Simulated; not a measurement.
## C$_{2}$H$_{3}$F$_{3}$S (charge +1): single-point calculation

- system: C$_{2}$H$_{3}$F$_{3}$S, charge +1, multiplicity 2
- method: UKS wB97M-V/STO-3G

Some settings of this run were made unusual or wrong on purpose. The geometry was changed on purpose from one at this level: PBE0-D4/def2-TZVP.

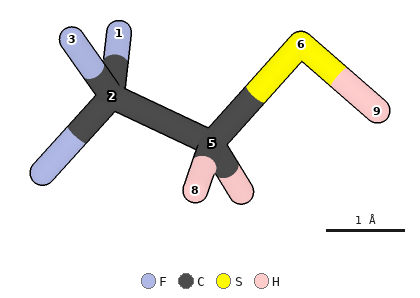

**Figure 1.** The structure as given in the input (stick view, seen at a tilt; atoms are numbered from 1 in the order of the input).

Input file:
```yaml
crystal:
  periodic: [false, false, false]
  atoms:
    - {symbol: F, position_ang: [0.204752, -1.809199, 0.581821]}
    - {symbol: C, position_ang: [0.518990, -0.889354, -0.242496]}
    - {symbol: F, position_ang: [1.819878, -0.533967, 0.080640]}
    - {symbol: F, position_ang: [0.543850, -1.356543, -1.525282]}
    - {symbol: C, position_ang: [-0.358017, 0.303581, -0.177576]}
    - {symbol: S, position_ang: [-0.258672, 1.064789, 1.468885]}
    - {symbol: H, position_ang: [-1.370823, 0.041991, -0.487913]}
    - {symbol: H, position_ang: [0.084171, 1.055321, -0.871731]}
    - {symbol: H, position_ang: [-1.160589, 2.003081, 1.178272]}
basis:
  gaussian: {orbitals: STO-3G, final_grid: {core_spheres: 1, valence_spheres: 1, degree: 5}}
total_charge: 1
magnetization: {spin_polarized: true, initial_magnetization: 1}
hamiltonian: {xc: {name: wB97M-V}}
```

Run on 4 threads of AMD EPYC, 23 GiB of memory available, shared host.

Run as:
```bash
dft run in.yaml --threads 4 --pin off --events-out ev --progress --plain --max-ram 10444MiB
```

What the program printed:
```
Functional definition: wB97M-V
  name "wB97M-V"
  cite "Mardirossian & Head-Gordon, J. Chem. Phys. 144, 214110 (2016) doi:10.1063/1.4952647"
  cite "Becke, J. Chem. Phys. 107, 8554 (1997) doi:10.1063/1.475007"
  cite "Vydrov & Van Voorhis, J. Chem. Phys. 133, 244103 (2010) doi:10.1063/1.3521275"
  # Of w^i u^j: cxij and so on, Table III.
  parameter omega = 0.3/bohr
  parameter cx = 0.15
  parameter cx01 = 1.007
  parameter cx10 = 0.259
  parameter css00 = 0.443
  parameter css04 = -1.437
  parameter css10 = -4.535
  parameter css20 = -3.390
  parameter css43 = 4.278
  parameter cos00 = 1.000
  parameter cos10 = 1.358
  parameter cos20 = 2.924
  parameter cos21 = -8.812
  parameter cos60 = -1.390
  parameter cos61 = 9.142
  parameter b = 6.0
  parameter c = 0.01
  gx(w, u) = 1 - cx + cx01*u + cx10*w
  gss(w, u) = css00 + css04*u^4 + css10*w + css20*w^2 + css43*w^4*u^3
  gos(w, u) = cos00 + cos10*w + (cos20 + cos21*u)*w^2 + (cos60 + cos61*u)*w^6
  exchange = spin_sum(e_x_unif_sr(omega)*gx(b97_w, b97_u_x)) + cx*exact_x_sr(omega) + exact_x_lr(omega)
  correlation = spin_sum(e_c_pw_mod_same_spin*gss(b97_w, b97_u_same))
      + integral(e_c_pw_mod_opposite_spin*gos(b97_w_opposite, b97_u_opposite)) + vv10(b, c)
510 factors; integrals over basis functions are off by at most 3.8e-5 eV
152 factors; integrals over basis functions are off by at most 1.7e-6 eV
mean field evaluation 1: about -20833.1032 eV, gradient 2.7e1 eV
mean field evaluation 2: about -20836.5237 eV, gradient 1.8e1 eV
mean field evaluation 4: about -20838.1508 eV, gradient 5.9e-1 eV
mean field evaluation 8: about -20817.5916 eV, gradient 5.9e-1 eV
mean field evaluation 16: about -20817.5963 eV, gradient 3.7e-3 eV
mean field evaluation 32: about -20815.9501 eV, gradient 1.2e1 eV
mean field -20817.59632116 eV, -765.0325541292 hartree, gradient 2.6e-5 eV, S^2 0.751471; 6 other end points of the search recorded, 0 dependent functions left out
reference -20817.59632157 eV, -765.0325541442 hartree; 29, 28 occupied and 8, 9 virtual orbitals, 510 factors
Total energy: -20817.59632157 eV, -765.0325541442 hartree
```

Outcome:

```csv
quantity,value
outcome,converged
total energy,−20817.5963 eV
⟨S²⟩,0.751
SCF solution under orbital rotations,stable
wall time,7 s (CPU time 26 s)
peak memory,0.51 GiB
```

What went wrong:

This input holds a deliberate fault: grid. The run converged all the same; its numbers are those of the faulty input and shouldn't be used.
